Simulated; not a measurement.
# Charge state +1 of Na_B in BP (F-43m), part 2 of 2

How does the lattice of BP (F-43m) respond to Na_B at charge +1, and which states lie at the filling edge? The model is a cell of 54 host atoms with 1 B taken out and 1 Na put in.

Plane-wave PAW DFT, r2SCAN; relaxation and single points of a defect supercell at fixed charge in a uniform background.

So far: Starting point; Relaxing the atoms, r2SCAN.

**2. Relaxing the atoms, r2SCAN (continued)**

Level of this step: plane-wave PAW DFT, r2SCAN; relaxation of all atoms of a defect supercell at fixed charge in a uniform background; PAW set soft_1.

The steps of the relaxation:

```tsv
step	energy less that of the first step (eV)	largest force component (eV/Å)
1	0.0000	7.1831
2	-6.0609	3.4390
3	-8.2454	0.6732
4	-8.3868	0.2351
5	-8.4162	0.1457
6	-8.4460	0.1912
7	-8.4551	0.1728
8	-8.4761	0.0911
9	-8.4827	0.0480
10	-8.4833	0.0413
11	-8.4830	0.0617
12	-8.4837	0.0054
```

Relaxation step 11 was tried and not accepted.

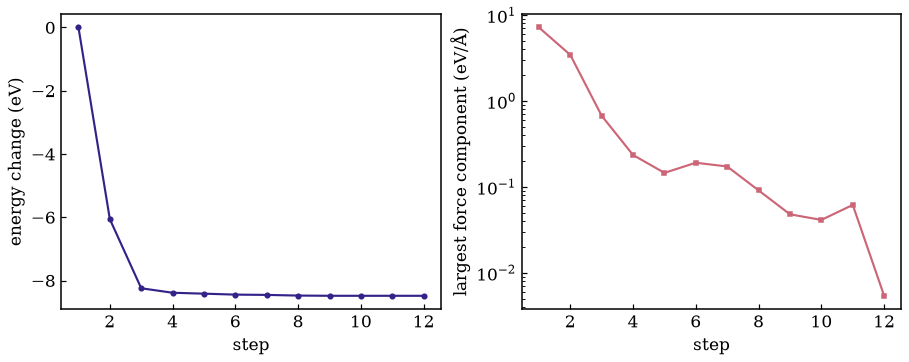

Energy and largest force along the relaxation.

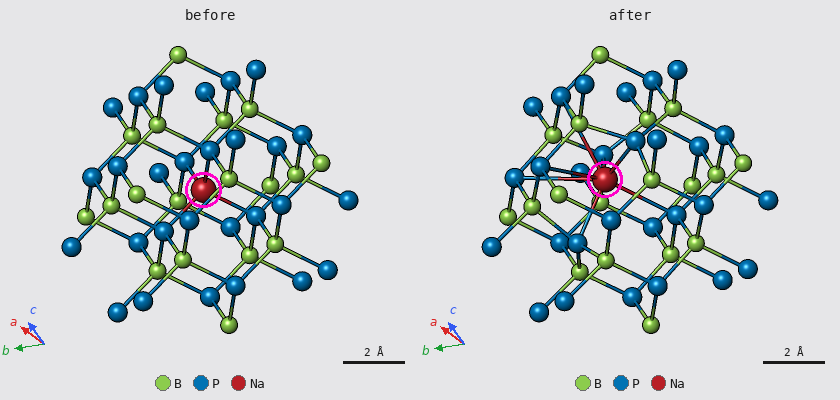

Before and after: the atoms that start within 5 Å of the centre. Na47, which moves most, is ringed if it is among them.

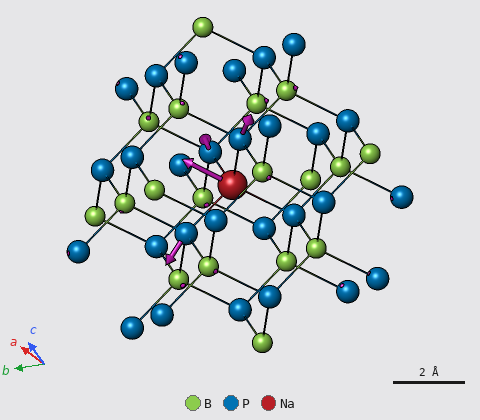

Displacements in the relaxation from the typed sites near the centre, exaggerated, the mean shift taken out; the longest in the cell stands for 0.75 Å.

The atoms that moved most (Å, from the sites as typed, ahead of the random displacement, the mean shift of all atoms taken out):

```tsv
atom	dx	dy	dz	length
Na47	0.430	0.441	0.431	0.751
P40	-0.357	0.255	0.248	0.504
P24	0.245	0.255	-0.357	0.502
P28	0.238	-0.352	0.243	0.489
B37	-0.061	0.008	-0.049	0.079
B5	-0.049	0.008	-0.060	0.078
B51	-0.055	-0.047	0.005	0.073
B9	-0.047	-0.054	0.007	0.072
```

The largest force component ends at 0.0054 eV/Å, within the tolerance of 0.02 eV/Å. The energy fell by 8.48 eV, counted from the randomly displaced start.

Neighbours of Na47 at the end:

```tsv
atom	distance (Å)
P24	2.344
P40	2.344
P28	2.344
B11	2.661
B43	2.663
B53	2.669
P22	2.684
P42	3.100
P30	3.104
P46	3.104
```

**3. Levels and charges at this geometry**

This run also reports how far each state near the gap is spread, and the spin density at the nuclei.

File qp1_M1.point/input.yaml:

```yaml
crystal:
  checkpoint: "../qp1_M1.relax.run"
  host: checkpoint
total_charge: 1
basis:
  ecutwfc: 500
  xc_grid: 2
hamiltonian:
  xc: r2scan
  pseudopotentials: { kind: paw, paw: { folder: soft_1 } }
kpoints:
  mp_grid: { grid: [2, 2, 2], shift: [0.5, 0.5, 0.5] }
magnetization:
  spin_polarized: true
  initial_magnetization: 1
  spin_locking: { lock_magnetization: hard }
scf:
  occupations: { method: fixed }
  max_iter: 60
output:
  forces: true
  eigenvalues: true
  charged_corrections:
    epsilon: 9.31
    static_epsilon: 9.42
    defect_position: [0.666667, 0.333333, 0.666667]
  eigenstates: { localisation: true }
  populations: true
  efg: {}
  band_densities: [{ bands: [v1, v1] }, { bands: [c1, c1] }]
  write_density: true
  write_potential: true
  volumetric_format: npy
  elf: true
checkpoint:
  read: "../qp1_M1.relax.run"
  write: "../qp1_M1.point.run"
  compress: false
  write_wavefunctions: false
  write_every: 100000
```

Command:

```sh
$ dft run input.yaml --threads 4 --pin off --max-ram 7536MiB --backend cpu --events-out ev --progress --plain --runs-dir out
```

Numbers of over 12 decimals in the logs are rounded to 6 here.

Output:

```text
[...]
crystal.checkpoint: the structure is that of <dir>, a `relax` run, at its step 12: its result, under r2scan at a charge of 1 e; 54 atoms read, 0 with a starting moment; crystal.structure_sha256 for this input is
[...]
Crystal: 54 atoms, lattice volume = 630.129 Å³
Basis set: ecut = 500 eV, 16049 PW (Γ), exchange–correlation on 144×144×144 points (8 copies of the dense FFT grid, shifted against one another)
Bands: 165, of which v1, the nominal top of the filled ones, is band 111 counted from 1 (110 counted from 0)
Symmetry: 1 space group operations
[...]
k-points: 4 of 8 (time reversal used)
[...]
Stability of the state it starts from, as read at its close in the collinear treatment: not read, because the mixer in use, unlike msr1, does not test its closes by its own steps (another_mixer); its run was given moments
Starting moments: Σ|m| = 1 μB on 54 of 54 sites; this step starts from the density that it was given
[...]
SCF iter   1: F=—  HF=-26085.758154 eV  |F-HF|=—  |Δ(HF+E_count)|=         —  Δρ=2.21e-7 (↑2.21e-7 ↓2.11e-7)  dr2=1.03e-9  dr2_τ=4.78e-12  dr2_m=4.87e-12  M=1.000 μB ∫|m|=1.105 μB  β_m=1.20  ethr=1.48e-12  ⟨swp⟩=3.5  Hψ=3109  notcnv=0
[...]
SCF iter   2: F=-26085.758154 eV  HF=-26085.758154 eV  |F-HF|=2.95e-10  |Δ(HF+E_count)|=  2.40e-10  Δρ=1.67e-7 (↑1.67e-7 ↓1.63e-7)  dr2=5.80e-10  dr2_τ=2.79e-12  dr2_m=8.98e-13  M=1.000 μB ∫|m|=1.105 μB  ethr=1.00e-12  ⟨swp⟩=7.0  Hψ=5225  notcnv=0
SCF 1 converged in 2 iterations: F = -26085.758154 eV  dr2 = 5.80e-10
[...]
this state was not tested for a lower state beside it, because the mixer in use, unlike msr1, does not test its closes by its own steps (another_mixer; see scf.mixing.algorithm and scf.lower_state_search)
SCF converged after 2 iterations
Magnetization: 1.0000 μB (111.0000 up, 110.0000 down)
Absolute magnetization: 1.1076 μB (∫|ρ↑−ρ↓|, with the PAW one-centre terms)
[...]
Per-site moments (μB) at R_I (Å): [(-6.436801462135758e-5, 0.806763), (0.011307, 0.808228), (-0.000134471, 0.808067), [... 51 left out ...]
Free energy (F): -26085.758154 eV
[...]
Internal energy: -26085.758154 eV  (E = F + TS)
E sigma→0 (E₀):  -26085.758154 eV
Fermi energy:    9.829216 (↑ 9.829216, ↓ 9.525499) eV
[...]
--- Forces (eV/Å), atoms counted from 1 ---
  atom   1  B      0.00066362    -0.00025555    -0.00045054
  atom   2  P     -0.00380739    -0.00066275    -0.00306128
  [... 19 atoms left out ...]
  atom  22  P      0.00351290     0.00012659     0.00126554
  [... 1 atom left out ...]
  atom  24  P     -0.00186851     0.00139020    -0.00023795
  [... 3 atoms left out ...]
  atom  28  P      0.00235099    -0.00537300    -0.00250148
  atom  29  B     -0.00018016     0.00008310     0.00006932
  [... 10 atoms left out ...]
  atom  40  P     -0.00010272    -0.00092249     0.00499259
  atom  41  B      0.00046937     0.00016301    -0.00044129
  [... 1 atom left out ...]
  atom  43  B     -0.00193262    -0.00203560     0.00105568
  [... 1 atom left out ...]
  atom  45  B     -0.00026093    -0.00134686    -0.00114503
  [... 1 atom left out ...]
  atom  47  Na     0.00008523     0.00061185    -0.00250454
  [... 5 atoms left out ...]
  atom  53  B     -0.00120519     0.00111747    -0.00198281
  [... 1 atom left out ...]
  max |Σ_I F_I| component: 1.48e-3 eV/Å
--- PAW observables at the nuclei: V_zz in 10²¹ V/m², potentials from the cell's mean, atoms counted from 1 ---
  [... 42 lines on atoms farther from the defect left out ...]
  atom  22  P  V_zz =    -4.470246   η = 0.0448   by run symmetry: allowed
            electrostatic potential = -1496.187049 V   contact ρ = 16086.239563 e/Å³   contact ρ_s (e/Å³): all electrons +1.079635, valence +1.006736
  [... 2 lines on atoms farther from the defect left out ...]
  atom  24  P  V_zz =    -1.184098   η = 0.9081   by run symmetry: allowed
[...]
atom  28  P  V_zz =    +1.730469   η = 0.8218   by run symmetry: allowed
[...]
atom  29  B  V_zz =    -0.203370   η = 0.0815   by run symmetry: allowed
[...]
atom  40  P  V_zz =    -0.936848   η = 0.9625   by run symmetry: allowed
[...]
atom  41  B  V_zz =    -0.187910   η = 0.1336   by run symmetry: allowed
[...]
atom  43  B  V_zz =    +0.201156   η = 0.6928   by run symmetry: allowed
[...]
atom  45  B  V_zz =    -0.200264   η = 0.0799   by run symmetry: allowed
[...]
atom  47  Na V_zz =    +0.160146   η = 0.9880   by run symmetry: allowed
[...]
atom  53  B  V_zz =    +0.193105   η = 0.4757   by run symmetry: allowed
[...]
--- Charged-cell corrections in eV (Makov–Payne, q = +1.000 e, ε = 9.310 of the electrons, 9.420 with the ions) ---
[...]
E_corr1          = +0.260537  (monopole, q²α_M/2εL)
  F Makov-Payne    = n/a  (the rows are of the electrons' constant alone; dft place-levels tells what screens the charge)
[...]
--- Band table (eV; the first three rows and the last of 8) ---
[...]
[... further k-points left out ...]
--- Löwdin populations: 54 sites ---
  site symbol       q [e]    m [muB]
     0      B      3.6307     0.0006
     1      P      4.2394     0.0072
  [... 19 atoms left out ...]
    21      P      4.6782     0.2257
  [... 1 atom left out ...]
    23      P      4.5247     0.1731
  [... 3 atoms left out ...]
    27      P      4.5107     0.0446
    28      B      3.6231     0.0194
  [... 10 atoms left out ...]
    39      P      4.5299     0.2178
    40      B      3.6217     0.0090
  [... 1 atom left out ...]
    42      B      3.6540     0.0008
  [... 1 atom left out ...]
    44      B      3.6228     0.0167
  [... 1 atom left out ...]
    46     Na      8.2991    -0.0014
  [... 5 atoms left out ...]
    52      B      3.6543     0.0061
  [... 1 atom left out ...]
  spilling = 0.008304 (of n_electrons = 221.000000)
--- Band densities, each state counted as filled ---
  window                                       electrons  max residual (eV)  cut levels
  bands: [v1, v1]                    1.000000 + 1.000000             5.9e-6           0
  bands: [c1, c1]                    1.000000 + 1.000000             1.3e-5           0
```

Elapsed: 24 s, on 4 threads of Intel Xeon 6975P-C (Granite Rapids), shared host; peak memory 3.1 GiB; 93 s of CPU time.

States next to the filling edge at the first k-point, on the run's own zero (eigenstates.tsv). The participation number counts the atoms that a state is spread over, of 54; bands count from 0.

```tsv
spin	band	energy (eV)	occupation	participation	largest share on	share
down	104	7.931	1.00	45.7	P30	0.04
down	105	7.934	1.00	45.8	P22	0.04
down	106	7.946	1.00	42.0	P48	0.04
down	107	8.697	1.00	41.2	P28	0.04
down	108	8.706	1.00	41.3	P48	0.04
down	109	9.525	1.00	8.7	P22	0.30
down	110	10.077	0.00	16.8	P28	0.18
down	111	10.128	0.00	15.3	P40	0.18
down	112	11.204	0.00	46.9	P28	0.04
down	113	11.218	0.00	47.3	P40	0.04
down	114	11.257	0.00	51.1	P50	0.03
up	105	7.907	1.00	43.4	P22	0.04
up	106	7.918	1.00	45.3	P42	0.04
up	107	8.655	1.00	40.5	P40	0.04
up	108	8.670	1.00	40.8	P28	0.04
up	109	9.189	1.00	9.8	P22	0.28
up	110	9.829	1.00	16.7	P40	0.16
up	111	9.941	0.00	15.6	P28	0.20
up	112	11.190	0.00	47.4	P28	0.04
up	113	11.194	0.00	47.5	P40	0.03
up	114	11.228	0.00	51.5	P50	0.03
up	115	11.514	0.00	43.9	P42	0.04
```

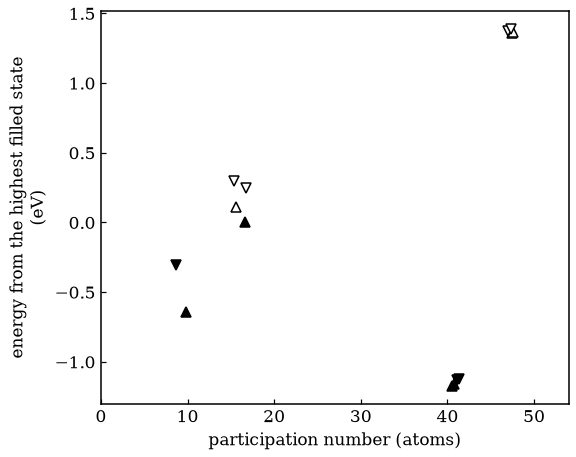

States next to the filling edge at the first k-point: energy against spread. Filled marks are occupied, open marks empty; triangles up and down are the spins.

Under r2SCAN at the first k-point of a 2×2×2 shifted mesh, the highest filled state is spin up, spread over 17 of 54 atoms, and the lowest empty one, 0.11 eV above it, is spin up, spread over 16 of 54 atoms.

Valence electrons by atom (Löwdin), nearest atoms first, with the excess over far atoms of the same element, which can also hold differences between inequivalent host sites (the log counts sites from 0):

```tsv
atom	distance from the centre (Å)	electrons	excess
Na47	0.75	8.299	-
P22	1.93	4.678	0.414
P28	2.45	4.511	0.247
P24	2.46	4.525	0.261
P40	2.46	4.530	0.266
B29	3.17	3.623	-0.005
B45	3.18	3.623	-0.006
B41	3.18	3.622	-0.007
```

The largest moments in the atoms' spheres: P22 0.07, P40 0.07, P24 0.05, P4 0.02, B29 0.02, P28 0.02 μB.

Contact couplings A = (2/3) μ0 ge μB gN μN ρs / (2S h), for each element's most abundant magnetic isotope:

```tsv
atom	isotope	distance from the centre (Å)	contact spin density (e/Å³)	A (MHz)
P22	31P	1.93	1.08	289.8
P40	31P	2.46	0.570	152.9
P24	31P	2.46	0.449	120.5
P4	31P	4.90	0.170	45.5
P32	31P	4.94	0.163	43.9
P20	31P	4.90	0.148	39.6
P16	31P	4.94	0.139	37.4
Na47	23Na	0.75	0.197	34.5
P54	31P	3.77	0.112	30.0
P28	31P	2.45	0.109	29.1
```

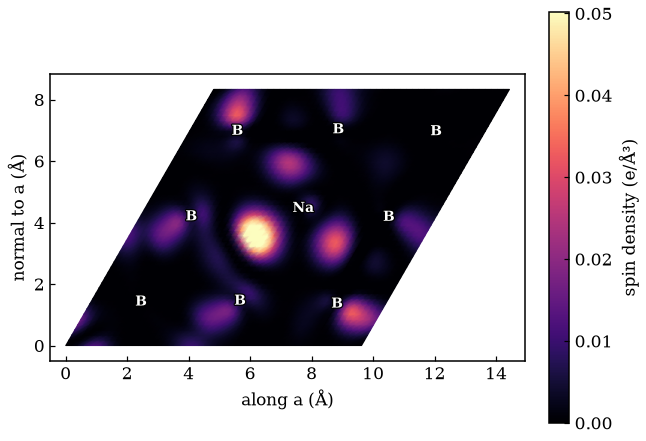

Spin density in the ac plane at fractional y = 0.333, through the centre, with atoms of B and Na within 0.45 Å of it.

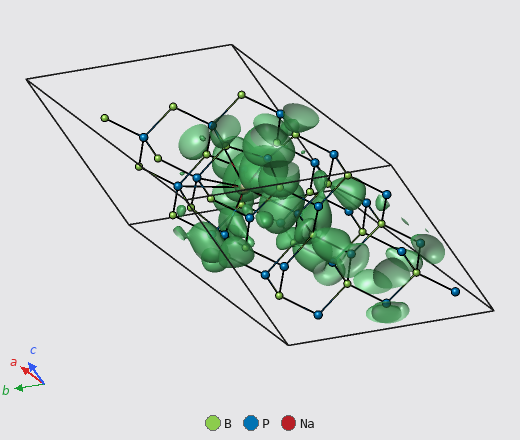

Surface of spin density = 0.004 e/Å³, which holds about 70 % of the integral of its size.

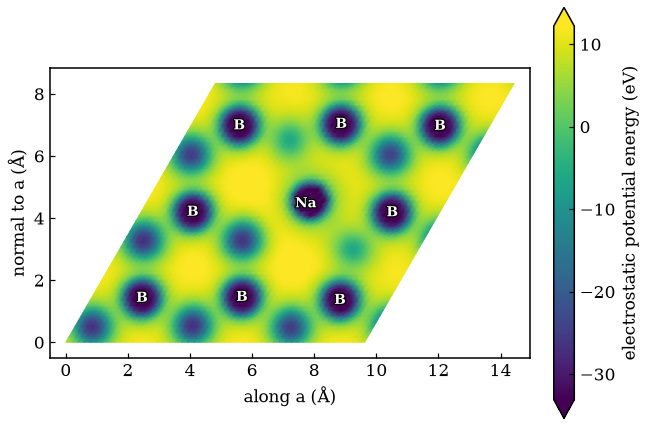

Electrostatic potential energy in the ac plane at fractional y = 0.333, through the centre, with atoms of B and Na within 0.45 Å of it. With pseudopotentials it is smooth inside the atoms' cores, unlike the true potential.

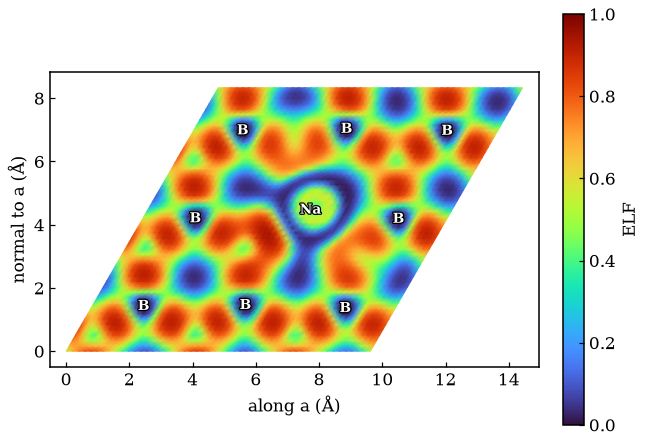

ELF in the ac plane at fractional y = 0.333, through the centre, with atoms of B and Na within 0.45 Å of it. It is the smooth field of the valence electrons, not physical close to the nuclei.

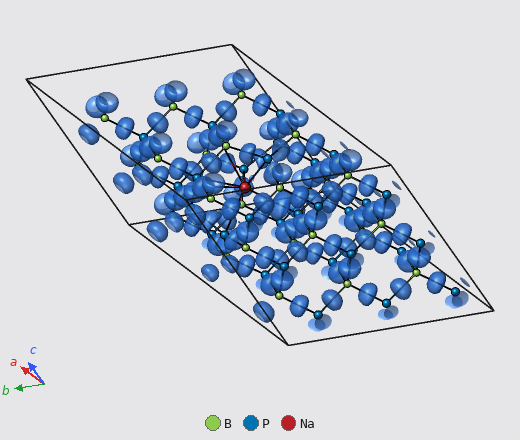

Surface of ELF = 0.85.

From the caveats of place-levels on the r2SCAN run of this state at a 2×2×2 shifted mesh, each cut to its opening words:

- charge +1 (1 μB): it parts from the run at its places by a charge that spreads by about 1.6 Å along one vector (1.4 Å or more is wide), by its potential at epsilon 9.31, taken [...]
- charge +1 (1 μB): its alignment with the host at atomic sites is doubtful: the mean over the far sites moves by -0.1407 eV from their farther parts to their nearer, more than [...]
- charge +1 (1 μB): flagged: stability check not made

**4. What came out**

```
charge                                                                 : +1
total moment                                                           : 1.00 μB, locked in the input
energy gained in the first finished relaxation of this state as set up : 8.48 eV, from the randomly displaced start
largest displacement from the ideal sites                              : 0.75 Å
neighbours of Na47                                                     : P 2.34, P 2.34, P 2.34, B 2.66, B 2.66, B 2.67, P 2.68 Å
correction by place-levels, image charge and alignment (r2SCAN)        : 0.18 eV
move of Na47 off its site                                              : 0.75 Å
highest filled state at the first k-point                              : spin up, spread over 17 of 54 atoms
lowest empty state at the first k-point                                : 0.11 eV above it, spin up, spread over 16 of 54 atoms
largest contact hyperfine coupling                                     : 290 MHz (31P, P22)
```

**Reading.** At charge +1 the cell relaxes by 8.48 eV from its start (a figure that depends in part on that start) in its first finished relaxation; after the last one (r2SCAN) atoms stand up to 0.75 Å from the ideal sites; at the first k-point the highest filled state is spread over 17 of 54 atoms and the lowest empty one lies 0.11 eV above it. place-levels (r2SCAN) holds charge +1 at 1 μB (lowest) and 3 μB (0.43 eV over the lowest), and puts (+1/0) at 0.37 eV above the valence top, with a gap of 1.41 eV. The energy fell by 8.484 eV from the randomly displaced start; against the sites as typed, Na47 ends farthest off, by 0.75 Å, once the mean shift is taken out. Na47 ends 0.75 Å from where it was put, so the defect's name tells the start alone. Against a neutral run at the same places, place-levels reads the difference in charge as wide (1.62 Å where it is widest against the cell, wide from 1.36 Å); the carrier so read can be that of either run. Keep in mind: r2SCAN makes the gap too small and tends to spread out bound carriers.

[Logs are printed without paths, hosts, clocks, repeated set-up lines and the standing remarks that a program may print on its own settings, such as how far it seeks lower states.]

[Hosts, paths, dates, database ids (printed as entryN), source tags and the programs' standing remarks are cut or masked in the printed files.]

[A defect's name tells the site on which it was built; relaxed atoms can leave that site.]

[For some hosts the program warned that the k-mesh of the response run may be too coarse for force constants and the static dielectric constant; such warnings are not shown here.]
